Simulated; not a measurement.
**Magnetic state of AlCr2 from several starts**

Wanted: the moments of AlCr2 and the energy of each order that was tried.

Method: PBE; plane-wave spin-polarised DFT, collinear, default PAW files, self-consistent single point.

### 1. The starting structure

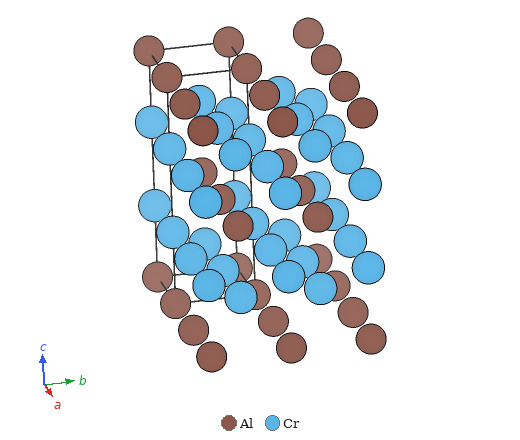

Start, viewed slightly off an axis; aluminium brown, chromium blue. 3×2×1 cells are drawn. This picture shows the conventional cell, with its axes. Some periodic images of atoms are drawn too.

### 2. Order 1, typed as ferro ++

The density is converged from the given moments; the state reached depends on that start.

All moments start parallel, the simplest order.

Input file input.yaml:

```yaml
crystal:
  lattice:
    - [-1.465389668, 1.465389668, 4.3128422586]
    - [1.465389668, -1.465389668, 4.3128422586]
    - [1.465389668, 1.465389668, -4.3128422586]
  atoms:
    - { symbol: Al, position: [0.0, 0.0, 0.0] }
    - { symbol: Cr, position: [0.31549273, 0.31549273, 0.0], spin: 2.5 }
    - { symbol: Cr, position: [0.68450727, 0.68450727, 0.0], spin: 2.5 }
magnetization:
  spin_polarized: true
kpoints:
  mp_grid: { grid: [16, 16, 16] }
hamiltonian:
  xc: pbe
scf:
  occupations: { method: fermi_dirac, width: 0.1 }
  lower_state_search: "off"
checkpoint:
  write: ground.run
  compress: false
  write_wavefunctions: false
  write_every: 100000
```

Run with:

```bash
dft run input.yaml --threads 2 --pin off --max-ram 5120MiB --backend cpu --events-out ev --progress --plain --runs-dir out
```

Numbers of over 12 decimals in the logs are rounded to 6 here.

The log of the run:

```text
basis.fft_grid_basis auto: the FFT boxes are laid along the combinations [[1, 0, 1], [0, 1, 1], [0, 0, 1]] of the cell's own vectors, 2.931, 2.931 and 4.785 Å long. The dense box has 20×20×32 points. Along the cell's own vectors, as sized, it would have 32×32×32, 2.56 times as many. Of the 16 symmetry operations that the crystal satisfies within crystal.symmetry.tolerance (time reversal apart; of a slab, those that k [...]
Engine: dft, aarch64-unknown-linux-gnu
Pseudopotentials: kind: paw
Pseudopotential: Al, paw, valence charge 3, recommended cutoff 420 eV (normal), Al.paw
Pseudopotential: Cr, paw, valence charge 14, recommended cutoff 420 eV (normal), Cr.paw
Functional definition: PBE
  parameter kappa = 0.804
  parameter beta = 0.066725
  exchange = pbe_x(kappa = kappa, mu = beta*pi^2/3)
  correlation = pbe_c(beta = beta)
Crystal: 3 atoms, lattice volume = 37.045 Å³
Basis set: ecut = 420 eV, 699 PW (Γ), FFT grids on a1+a3, a2+a3, a3
Bands: 22, of which v1, the nominal top of the filled ones, is band 16 counted from 1 (15 counted from 0)
Symmetry: 16 space group operations
Space group: I4/mmm (ITA 139), of the structure as read, at distance tolerance 3.3e-5 Å
Magnetic group: BNS 139.531 (UNI 1191), of the structure as read, at distance tolerance 3.3e-5 Å
k-points: 349 of 4096
Non-local potential: Al, projectors of the file, l = 0: 2, l = 1: 2, l = 2: 1
Non-local potential: Cr, projectors of the file, l = 0: 3, l = 1: 2, l = 2: 3, l = 3: 1
PAW form: soft (Blöchl's): semilocal exchange-correlation on the pseudo side does not see the compensation charge
PAW one-centre angular grid: Al, 110 points (default); XC on 64 Gauss nodes
PAW one-centre angular grid: Cr, 590 points (default); XC on 64 Gauss nodes
Initial density: superposition of atomic densities (chi_scale 0.1, normalization cell)
Starting moments: Σ|m| = 5 μB on 2 of 3 sites
Initial wavefunctions: pseudopotential atomic-orbital guess
Functional: x = pbe(κ = 0.804, μ = 0.219515), c = pbe(β = 0.066725)
SCF iter   1: F=—  HF=-7295.063497 eV  |F-HF|=—  |Δ(HF+E_count)|=         —  Δρ=2.32e-1 (↑2.32e-1 ↓6.40e-2)  dr2=1.44e1  dr2_m=6.36e0  M=1.637 μB ∫|m|=1.785 μB  β_m=0.30  ethr=3.10e-3  ⟨swp⟩=3.9  Hψ=56424  notcnv=0
preconditioner: auto → Kerker (q_TF=auto, 2.648 Å⁻¹)  [metal: Δε(μ)=0.001 eV  Ē_g=6.179 eV  σ=0.100 eV  W_gap=0.00  n_scr=10 (ndim 8)  ℏωp=23.6 eV  f_vac=0.000  D(μ)=2.05/eV (n_scr^D=24)]
spin=Collinear: Kerker preconditioning applied to the charge; magnetization (m = ρ↑ − ρ↓) channel mixes plain (no charge-response kernel on spin).
SCF iter   2: F=—  HF=-7293.013738 eV  |F-HF|=—  |Δ(HF+E_count)|=    2.05e0  Δρ=1.29e-1 (↑1.29e-1 ↓7.13e-2)  dr2=2.35e0  dr2_m=3.13e0  M=1.544 μB ∫|m|=1.707 μB  β_m=0.30  ethr=3.10e-3  ⟨swp⟩=2.3  Hψ=35556  notcnv=0  defer=246
SCF iter   3: F=—  HF=-7292.858654 eV  |F-HF|=—  |Δ(HF+E_count)|=   1.55e-1  Δρ=7.54e-2 (↑7.16e-2 ↓7.54e-2)  dr2=3.25e-1  dr2_m=1.74e0  M=1.395 μB ∫|m|=1.565 μB  β_m=0.30  ethr=3.10e-3  ⟨swp⟩=2.8  Hψ=30320  notcnv=0  defer=76
SCF iter   4: F=—  HF=-7292.986416 eV  |F-HF|=—  |Δ(HF+E_count)|=   1.28e-1  Δρ=6.34e-2 (↑6.34e-2 ↓5.62e-2)  dr2=2.30e-2  dr2_m=1.21e0  M=1.164 μB ∫|m|=1.325 μB  β_m=0.30  ethr=1.05e-3  ⟨swp⟩=2.6  Hψ=31762  notcnv=0  defer=6
SCF iter   5: F=—  HF=-7293.106895 eV  |F-HF|=—  |Δ(HF+E_count)|=   1.20e-1  Δρ=4.95e-2 (↑4.68e-2 ↓4.95e-2)  dr2=1.79e-2  dr2_m=7.85e-1  M=1.012 μB ∫|m|=1.161 μB  β_m=0.30  ethr=7.41e-5  ⟨swp⟩=2.0  Hψ=28496  notcnv=0  defer=6
SCF iter   6: F=—  HF=-7293.179658 eV  |F-HF|=—  |Δ(HF+E_count)|=   7.28e-2  Δρ=4.07e-2 (↑4.07e-2 ↓3.82e-2)  dr2=2.54e-3  dr2_m=5.29e-1  M=0.879 μB ∫|m|=1.014 μB  β_m=0.30  ethr=5.76e-5  ⟨swp⟩=2.0  Hψ=28482  notcnv=0
SCF iter   7: F=—  HF=-7293.239044 eV  |F-HF|=—  |Δ(HF+E_count)|=   5.94e-2  Δρ=3.32e-2 (↑3.32e-2 ↓3.17e-2)  dr2=9.69e-4  dr2_m=3.57e-1  M=0.772 μB ∫|m|=0.891 μB  β_m=0.30  ethr=8.19e-6  ⟨swp⟩=2.2  Hψ=24133  notcnv=0
SCF iter   8: F=—  HF=-7293.279308 eV  |F-HF|=—  |Δ(HF+E_count)|=   4.03e-2  Δρ=2.68e-2 (↑2.65e-2 ↓2.68e-2)  dr2=6.20e-5  dr2_m=2.42e-1  M=0.681 μB ∫|m|=0.787 μB  β_m=0.30  ethr=3.13e-6  ⟨swp⟩=2.0  Hψ=26023  notcnv=0
Mixer restart at iter 8: flushing history
spin-set hold released at iteration 8 (site moments contracting): the magnetisation degrees of freedom join the quasi-Newton model from the next iteration; the mixer history was flushed
SCF iter   9: F=—  HF=-7293.306660 eV  |F-HF|=—  |Δ(HF+E_count)|=   2.74e-2  Δρ=2.22e-2 (↑2.22e-2 ↓2.21e-2)  dr2=4.11e-5  dr2_m=1.67e-1  M=0.604 μB ∫|m|=0.698 μB  β_m=0.44  ethr=2.00e-7  ⟨swp⟩=2.9  Hψ=29756  notcnv=0
SCF iter  10: F=—  HF=-7293.364793 eV  |F-HF|=—  |Δ(HF+E_count)|=   5.81e-2  Δρ=8.90e-3 (↑7.68e-3 ↓8.90e-3)  dr2=5.86e-4  dr2_m=2.33e-2  M=0.319 μB ∫|m|=0.368 μB  β_m=0.72  ethr=1.32e-7  ⟨swp⟩=3.5  Hψ=35997  notcnv=0
SCF iter  11: F=—  HF=-7293.378064 eV  |F-HF|=—  |Δ(HF+E_count)|=   1.33e-2  Δρ=2.43e-3 (↑2.43e-3 ↓1.50e-3)  dr2=5.58e-4  dr2_m=1.23e-3  M=0.119 μB ∫|m|=0.140 μB  β_m=0.86  ethr=1.32e-7  ⟨swp⟩=3.0  Hψ=35301  notcnv=0
SCF iter  12: F=—  HF=-7293.379723 eV  |F-HF|=—  |Δ(HF+E_count)|=   1.66e-3  Δρ=1.55e-3 (↑8.27e-4 ↓1.55e-3)  dr2=4.53e-4  dr2_m=4.04e-4  M=0.070 μB ∫|m|=0.081 μB  β_m=0.93  ethr=1.32e-7  ⟨swp⟩=2.5  Hψ=30242  notcnv=0
SCF iter  13: F=—  HF=-7293.380490 eV  |F-HF|=—  |Δ(HF+E_count)|=   7.67e-4  Δρ=4.41e-4 (↑2.08e-4 ↓4.41e-4)  dr2=2.51e-5  dr2_m=3.43e-5  M=-0.008 μB ∫|m|=0.011 μB  β_m=0.97  ethr=1.32e-7  ⟨swp⟩=2.8  Hψ=29565  notcnv=0
SCF iter  14: F=—  HF=-7293.380510 eV  |F-HF|=—  |Δ(HF+E_count)|=   1.96e-5  Δρ=6.01e-5 (↑6.01e-5 ↓4.62e-5)  dr2=1.10e-7  dr2_m=9.42e-7  M=-0.001 μB ∫|m|=0.002 μB  β_m=0.98  ethr=8.08e-8  ⟨swp⟩=2.7  Hψ=24957  notcnv=0
iter 15 did not close the SCF: its close was put off for a magnetic moment that had not settled (scf_convergence_deferred on its scf_iter line)
SCF iter  15: F=-7293.380511 eV  HF=-7293.380511 eV  |F-HF|=4.22e-8  |Δ(HF+E_count)|=   9.96e-7  Δρ=1.30e-5 (↑1.30e-5 ↓4.19e-6)  dr2=4.81e-8  dr2_m=2.02e-8  M=-0.000 μB ∫|m|=0.000 μB  β_m=0.97  ethr=3.23e-10  ⟨swp⟩=3.0  Hψ=33508  notcnv=0
iter 16 did not close the SCF: its close was put off for a magnetic moment that had not settled (scf_convergence_deferred on its scf_iter line)
SCF iter  16: F=-7293.380511 eV  HF=-7293.380511 eV  |F-HF|=1.51e-9  |Δ(HF+E_count)|=   1.05e-8  Δρ=2.38e-6 (↑8.73e-7 ↓2.38e-6)  dr2=2.31e-9  dr2_m=3.54e-10  M=-0.000 μB ∫|m|=0.000 μB  β_m=0.99  ethr=1.55e-10  ⟨swp⟩=1.0  Hψ=45308  notcnv=0
SCF iter  17: F=-7293.380511 eV  HF=-7293.380511 eV  |F-HF|=2.41e-10  |Δ(HF+E_count)|=  7.28e-11  Δρ=5.81e-7 (↑4.06e-7 ↓5.81e-7)  dr2=2.44e-10  dr2_m=7.01e-12  M=-0.000 μB ∫|m|=0.000 μB  ethr=7.44e-12  ⟨swp⟩=1.0  Hψ=38738  notcnv=0
WARN: the starting moments were not kept: the SCF closed with an absolute magnetisation of 4.5e-6 μB, where they sum to 5 μB in size (2 sites). That is at most 0.1 of that sum. Measured as dr2_m measures the in/out step, that magnetisation stands 5.7e-12 eV from none, at or under the dr2_threshold of 1.0e-7 eV: it is no larger than a step whose dr2_m would equal this threshold. The system may hold no moment; this SCF [...]
SCF 1 converged in 17 iterations: F = -7293.380511 eV  dr2 = 2.44e-10
  greatest PAW one-centre occupation: 1.000 electrons in one spin orbital (limit 2), on the Cr atom at site 2 (counted from 0), in its partial waves of l = 0
SCF converged after 17 iterations
Magnetization: -0.0000 μB (15.5000 up, 15.5000 down)
Absolute magnetization: 0.0000 μB (∫|ρ↑−ρ↓|, with the PAW one-centre terms)
Spin contamination: 0.0000 ħ² per cell (⟨S²⟩ above its minimum at these occupations)
Per-site moments (μB) at R_I (Å): [(5.74866758362507e-7, 1.077850), (-1.4353689858724078e-6, 0.973646), (-1.4353689857629294e-6, 0.973646)]
Free energy (F): -7293.380511 eV
Harris-Foulkes:  -7293.380511 eV  (|F-HF|=2.41e-10)
Internal energy: -7293.299324 eV  (E = F + TS)
E sigma→0 (E₀):  -7293.339917 eV
Entropy (-TS):   -0.081187 eV (-27.062 meV/atom)
Fermi energy:    15.444353 eV
--- Per-component energies (eV) ---
  E_band       = -358.672155
  E_kinetic    = 715.067650
  E_local      = -3421.257176  (includes V_loc(G=0)·N_el)
  E_nonlocal   = 169.831558
  E_hartree    = 1526.127987
  E_xc         = -321.349677
  E_vxc        = -388.319875  (∫ρ·V_xc dr)
  E_paw        = -2859.589520  (= ΣΔE_a)
  E_vpaw       = -486.252149  (= ΣTr[D̂ρ^β])
  E_aug_tail   = 0.000716  (compensation charges beyond the density's cutoff)
  E_ewald      = -3102.130862
  E_smearing   = -0.081187  (= −TS)
  E_closure    = 0.000000  (closes the sum)
  Σ components = -7293.380511   (vs F -7293.380511, Δ=0.00e0)
```

Wall time 50 s (2 threads of Arm Neoverse N1, shared host); peak memory 0.6 GiB.

The site moment vanishes on all atoms.

The run ends non-magnetic by the rule used here (no moment over 0.15 μB; the largest is 0.000).

### 3. Order 2, typed as antiferro +−

Opposed moments come next; the k mesh has the same density, so that energies compare.

input.yaml: that of step 2 with these lines changed.

```diff
@@ -8,3 +8,3 @@
     - { symbol: Cr, position: [0.31549273, 0.31549273, 0.0], spin: 2.5 }
-    - { symbol: Cr, position: [0.68450727, 0.68450727, 0.0], spin: 2.5 }
+    - { symbol: Cr, position: [0.68450727, 0.68450727, 0.0], spin: -2.5 }
 magnetization:
```

The log of the run:

```text
[...]
Crystal: 3 atoms, lattice volume = 37.045 Å³
Basis set: ecut = 420 eV, 699 PW (Γ), FFT grids on a1+a3, a2+a3, a3
Bands: 22, of which v1, the nominal top of the filled ones, is band 16 counted from 1 (15 counted from 0)
Symmetry: 8 space group operations
[...]
k-points: 349 of 4096 (time reversal used)
[...]
Starting moments: Σ|m| = 5 μB on 2 of 3 sites
Starting magnetic order: antiferromagnet; an inversion exchanges its spin sublattices: spin-degenerate at every k-point
[...]
SCF iter   1: F=—  HF=-7295.692708 eV  |F-HF|=—  |Δ(HF+E_count)|=         —  Δρ=1.42e-1 (↑1.42e-1 ↓1.42e-1)  dr2=1.32e1  dr2_m=3.65e0  M=0.000 μB ∫|m|=2.672 μB  β_m=0.30  ethr=3.10e-3  ⟨swp⟩=3.9  Hψ=58097  notcnv=0
[...]
SCF iter  23: F=-7293.380511 eV  HF=-7293.380511 eV  |F-HF|=3.49e-10  |Δ(HF+E_count)|=  5.83e-10  Δρ=6.92e-7 (↑2.27e-7 ↓6.92e-7)  dr2=3.78e-10  dr2_m=2.27e-11  M=-0.000 μB ∫|m|=0.000 μB  ethr=1.02e-11  ⟨swp⟩=1.0  Hψ=39840  notcnv=0
[...]
SCF 1 converged in 23 iterations: F = -7293.380511 eV  dr2 = 3.78e-10
[...]
SCF converged after 23 iterations
Magnetization: -0.0000 μB (15.5000 up, 15.5000 down)
Absolute magnetization: 0.0001 μB (∫|ρ↑−ρ↓|, with the PAW one-centre terms)
[...]
Per-site moments (μB) at R_I (Å): [(5.9323447473528166e-8, 1.077850), (-3.79679749424302e-5, 0.973646), (3.593901628971428e-5, 0.973646)]
Free energy (F): -7293.380511 eV
[...]
Internal energy: -7293.299324 eV  (E = F + TS)
E sigma→0 (E₀):  -7293.339917 eV
Entropy (-TS):   -0.081187 eV (-27.062 meV/atom)
Fermi energy:    15.444345 eV
[...]
```

Wall time 2.1 min (2 threads); peak memory 0.74 GiB; 4.1 min of CPU time.

The site moment vanishes on all atoms.

The run ends non-magnetic by the rule used here (no moment over 0.15 μB; the largest is 0.000).

### 4. Start 3: antiferro q=(0,0,1/2) +−−+

Wavevectors q are in fractions of the reciprocal vectors of the first cell as typed.

The cell is doubled to 6 atoms to hold this order.

input.yaml, the sections that differ from step 3:

```yaml
crystal:
  lattice:
    - [-1.465389668, 1.465389668, 4.3128422586]
    - [1.465389668, -1.465389668, 4.3128422586]
    - [2.930779336, 2.930779336, -8.6256845172]
  atoms:
    - { symbol: Al, position: [0.0, 0.0, 0.0] }
    - { symbol: Al, position: [0.0, 0.0, 0.5] }
    - { symbol: Cr, position: [0.31549273, 0.31549273, 0.0], spin: 2.5 }
    - { symbol: Cr, position: [0.31549273, 0.31549273, 0.5], spin: -2.5 }
    - { symbol: Cr, position: [0.68450727, 0.68450727, 0.0], spin: -2.5 }
    - { symbol: Cr, position: [0.68450727, 0.68450727, 0.5], spin: 2.5 }
kpoints:
  mp_grid: { grid: [16, 16, 8] }
# magnetization, hamiltonian, scf, checkpoint: as in step 3
```

The log of the run:

```text
[...]
Crystal: 6 atoms, lattice volume = 74.090 Å³
Basis set: ecut = 420 eV, 1421 PW (Γ), FFT grids on a1+a2+a3, a2, −a1+a2
Bands: 44, of which v1, the nominal top of the filled ones, is band 31 counted from 1 (30 counted from 0)
[... 1 set-up line as in the run before ...]
[...]
k-points: 333 of 2048
[...]
Starting moments: Σ|m| = 10 μB on 4 of 6 sites
[...]
Per-site moments (μB) at R_I (Å): [(3.137315232669292e-17, 1.077850), (-3.1373154130115084e-17, 1.077850), (3.443094478329417e-6, 0.973646), (-3.443094478329417e-6, 0.973646), (-3.443094478281671e-6, 0.973646), (3.443094478281671e-6, 0.973646)]
Free energy (F): -14586.761112 eV
[...]
Internal energy: -14586.598737 eV  (E = F + TS)
E sigma→0 (E₀):  -14586.679924 eV
Entropy (-TS):   -0.162375 eV (-27.062 meV/atom)
Fermi energy:    15.444322 eV
[...]
[key lines of the parts left out:]
SCF converged after 21 iterations
Magnetization: 0.0000 μB (31.0000 up, 31.0000 down)
```

It took 2.5 min on 2 threads; peak memory 1.3 GiB.

The site moment vanishes on all atoms.

The run ends non-magnetic by the rule used here (no moment over 0.15 μB; the largest is 0.000).

### 5. Run 4 (antiferro q=(0,1/2,0) +−+−)

The density is converged from the given moments; the state reached depends on that start.

This order needs a doubled cell of 6 atoms.

This run holds the same structure in another cell (b 4.785 → 9.570 Å, c 9.570 → 4.785 Å).

input.yaml, the sections that differ from step 4:

```yaml
crystal:
  lattice:
    - [-1.465389668, 1.465389668, 4.3128422586]
    - [2.930779336, -2.930779336, 8.6256845172]
    - [1.465389668, 1.465389668, -4.3128422586]
  atoms:
    - { symbol: Al, position: [0.0, 0.0, 0.0] }
    - { symbol: Al, position: [0.0, 0.5, 0.0] }
    - { symbol: Cr, position: [0.31549273, 0.157746365, 0.0], spin: 2.5 }
    - { symbol: Cr, position: [0.31549273, 0.657746365, 0.0], spin: -2.5 }
    - { symbol: Cr, position: [0.68450727, 0.342253635, 0.0], spin: 2.5 }
    - { symbol: Cr, position: [0.68450727, 0.842253635, 0.0], spin: -2.5 }
kpoints:
  mp_grid: { grid: [16, 8, 16] }
# magnetization, hamiltonian, scf, checkpoint: as in step 4
```

The log of the run:

```text
[...]
Crystal: 6 atoms, lattice volume = 74.090 Å³
Basis set: ecut = 420 eV, 1423 PW (Γ), FFT grids on a1+a3, a2+2a3, a3
Bands: 44, of which v1, the nominal top of the filled ones, is band 31 counted from 1 (30 counted from 0)
Symmetry: 4 space group operations
[...]
k-points: 554 of 2048
[...]
Starting moments: Σ|m| = 10 μB on 4 of 6 sites
[...]
Per-site moments (μB) at R_I (Å): [(-1.834948250386752e-17, 1.077850), (1.834942210581717e-17, 1.077850), (5.14115589284489e-7, 0.973646), (-5.141155892844892e-7, 0.973646), (5.141155893910541e-7, 0.973646), (-5.14115589391054e-7, 0.973646)]
Free energy (F): -14586.761022 eV
[...]
Internal energy: -14586.598647 eV  (E = F + TS)
E sigma→0 (E₀):  -14586.679835 eV
Entropy (-TS):   -0.162375 eV (-27.062 meV/atom)
Fermi energy:    15.444347 eV
[...]
[key lines of the parts left out:]
SCF converged after 20 iterations
Magnetization: 0.0000 μB (31.0000 up, 31.0000 down)
```

Elapsed: 3.7 min, on 2 threads; peak memory 1.9 GiB; 7.3 min of CPU time.

The run ends non-magnetic by the rule used here (no moment over 0.15 μB; the largest is 0.000).

### 6. Summary of results

| Property | Result |
| --- | --- |
| lowest state found | non-magnetic |
| starts that kept a moment | 0 of 4 |

**Reading.** None of the 4 starts keeps a moment, so these runs find no magnetism at this level; orders in larger cells may still exist. The runs' energies spread over 0.015 meV an atom.

Caveats: Only free energies at a smearing of 0.1 eV are compared; with states at the Fermi level the differences shift at zero width. Only 1 distinct collinear end states were compared; further patterns, canted and longer-period orders are not in the ranking. The cell is a computed entry of a database, at its computed volume; whether it is the phase that this substance takes at low temperature was not checked, so the results belong to this structure alone. The program's own search for lower states was off in the run that this rests on.

[Logs and program files are shortened in this print: banners, set-up blocks, solver, clock and traceback lines can be left out without a mark of their own.]

[Logs are printed without paths, hosts, clocks, repeated set-up lines and the standing remarks that a program may print on its own settings, such as how far it seeks lower states.]

[Hosts, paths, dates, database ids (printed as entryN), source tags and the programs' standing remarks are cut or masked in the printed files.]

[Where a cell is said to come from a database of computed structures, the database is the Materials Project.]
